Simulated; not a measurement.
## Single-point calculation, with input and output: C3H3AuO (charge −1)

System: C3H3AuO (Au(CO)(vinyl)), charge −1, multiplicity 2.
Method: UKS PBE0-D4/def2-SVP.

The geometry comes from this level: B3LYP-D4/def2-SVP.

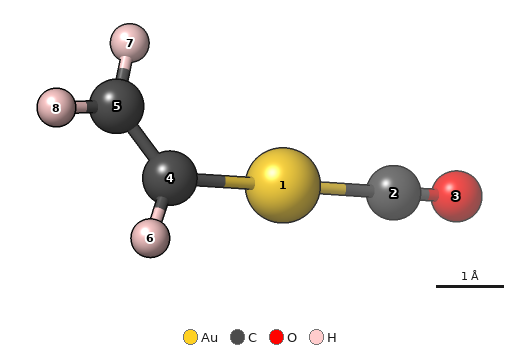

The input geometry (ball-and-stick view, seen at an oblique angle; atoms are numbered from 1 in the order of the input). Sticks mark near contacts.

The input
```yaml
crystal:
  periodic: [false, false, false]
  atoms:
    - {symbol: Au, position_ang: [-0.104131, -0.384116, 1.078640]}
    - {symbol: C, position_ang: [-0.119145, -0.373557, 3.069481]}
    - {symbol: O, position_ang: [-0.126534, -0.359667, 4.203034]}
    - {symbol: C, position_ang: [-0.090986, -0.398782, -0.954267]}
    - {symbol: C, position_ang: [0.177470, 0.652835, -1.746427]}
    - {symbol: H, position_ang: [-0.323063, -1.349205, -1.456143]}
    - {symbol: H, position_ang: [0.420884, 1.645792, -1.353165]}
    - {symbol: H, position_ang: [0.165485, 0.566702, -2.841152]}
basis:
  gaussian: {orbitals: def2-SVP}
total_charge: -1
magnetization: {spin_polarized: true, initial_magnetization: 1}
hamiltonian: {xc: pbe0, dispersion: d4}
output: {orbitals: {seedname: orbitals}}
```

Command:
```bash
dft run in.yaml --threads 4 --pin off --events-out ev --progress --plain --max-ram 3916MiB
```

Output
```
Functional definition: PBE0
  name "PBE0"
  cite "Adamo & Barone, J. Chem. Phys. 110, 6158 (1999) doi:10.1063/1.478522"
  cite "Perdew, Burke & Ernzerhof, Phys. Rev. Lett. 77, 3865 (1996) doi:10.1103/PhysRevLett.77.3865"
  parent pbe
  parameter a = 0.25
  parameter kappa = 0.804
  parameter beta = 0.06672455060314922
  exchange = (1 - a)*pbe_x(kappa = kappa, mu = beta*pi^2/3) + a*exact_x
  correlation = pbe_c(beta = beta)
1048 factors; integrals over basis functions are off by at most 1.4e-3 eV
mean field evaluation 1: about -8878.2858 eV, gradient 4.3e1 eV
mean field evaluation 2: about -8723.8085 eV, gradient 1.5e2 eV
mean field evaluation 4: about -8888.0363 eV, gradient 1.7e1 eV
mean field evaluation 8: about -8889.4340 eV, gradient 4.3e-1 eV
mean field evaluation 16: about -8889.7901 eV, gradient 7.4e-3 eV
mean field evaluation 32: about -8889.7901 eV, gradient 4.4e-5 eV
mean field -8889.79010497 eV, -326.6937606415 hartree, gradient 2.5e-6 eV, S^2 0.757835; 3 other end points of the search recorded, 0 dependent functions left out
reference -8889.79013462 eV, -326.6937617311 hartree; 25, 24 occupied and 78, 79 virtual orbitals, 1048 factors
Total energy: -8889.95204772 eV, -326.6997119279 hartree
```

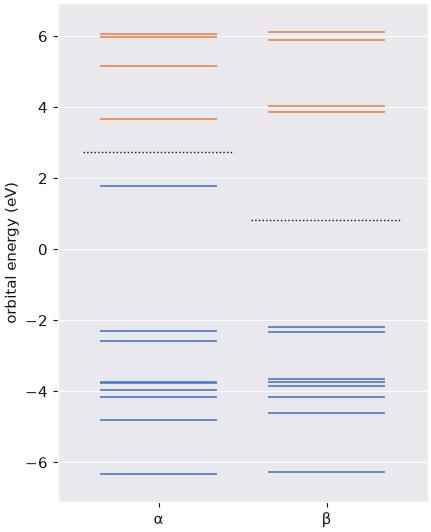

Orbital energies near the frontier for α and β spins; the dotted line parts filled from empty levels, and levels within 0.02 eV of each other stand side by side. α: highest filled 1.78 eV, lowest empty 3.68 eV, 1.90 eV apart; β: highest filled −2.20 eV, lowest empty 3.86 eV, 6.06 eV apart.

Summary

| quantity | value |
| --- | --- |
| outcome | converged |
| total energy | −8889.9520 eV |
| mean-field energy | −8889.7901 eV |
| dispersion energy | −0.1619 eV |
| ⟨S²⟩ | 0.758 |
| SCF solution under orbital rotations | stable |
| HOMO (either spin) | 1.78 eV |
| LUMO (either spin) | 3.68 eV |
| hardware | 4 threads of Arm Neoverse V1, 23 GiB of memory available, shared host |
| wall time | 8 s (CPU time 29 s) |
| peak memory | 0.37 GiB |

Remarks

The highest filled orbital lies above zero: either the extra electron isn't bound at this level, or the self-interaction error of the functional lifts the level.
